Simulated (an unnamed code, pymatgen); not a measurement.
# Lattice constants of PbMoO₄: measured and computed

Wulfenite (PbMoO₄) in the tetragonal space group I4₁/a, a = 5.434 Å and c = 12.107 Å, as measured (Neues Jahrbuch fur Mineralogie, Monatshefte 1999, 281 (1999)). The cell and the atoms were relaxed at zero pressure with four functionals in the unnamed code.

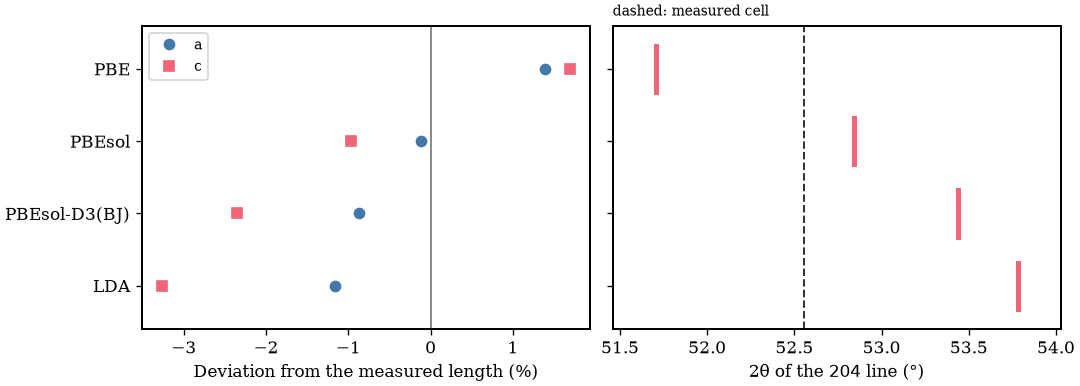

PBEsol comes closest to the measured volume (−1.2 %); LDA gives the smallest cell (−5.5 %) and PBE the largest (+4.5 %). LDA, PBEsol and PBE follow in their usual order: LDA binds most strongly, PBE least. The dispersion correction in PBEsol-D3(BJ) makes the cell's volume 2.9 % smaller than with PBEsol alone, most of all along c. In a powder pattern that matters: with Co Kα radiation (1.7903 Å) the (204) line stands at 52.55° for the measured cell and between 51.71° and 53.78° for the computed ones. The computed cells leave out thermal expansion and zero-point motion, which usually make a real cell slightly larger; the temperature of the measurement isn't recorded.

| functional | a (Å) | c (Å) | volume (%) |
| --- | --- | --- | --- |
| measured | 5.434 | 12.107 |  |
| LDA | 5.371 | 11.712 | −5.5 |
| PBEsol-D3(BJ) | 5.387 | 11.822 | −4.0 |
| PBEsol | 5.427 | 11.990 | −1.2 |
| PBE | 5.510 | 12.312 | +4.5 |

Run times and hardware (MoPbO4), all on 4 threads of AMD EPYC 9R14 (Zen 4), shared host:

| program | run | level | atoms | k-mesh | cutoff | wall time |
| --- | --- | --- | --- | --- | --- | --- |
| pymatgen | X-ray powder pattern | – | – | – | – | 3.2 s |
| unnamed code | cell relaxation | PBEsol | 12 | 7×7×7 | 420 eV | 27 s |
| unnamed code | cell relaxation | PBEsol-D3(BJ) | 12 | 7×7×7 | 420 eV | 33 s |
| unnamed code | cell relaxation | LDA | 12 | 7×7×7 | 420 eV | 43 s |
| unnamed code | cell relaxation | PBE | 12 | 7×7×7 | 420 eV | 37 s |
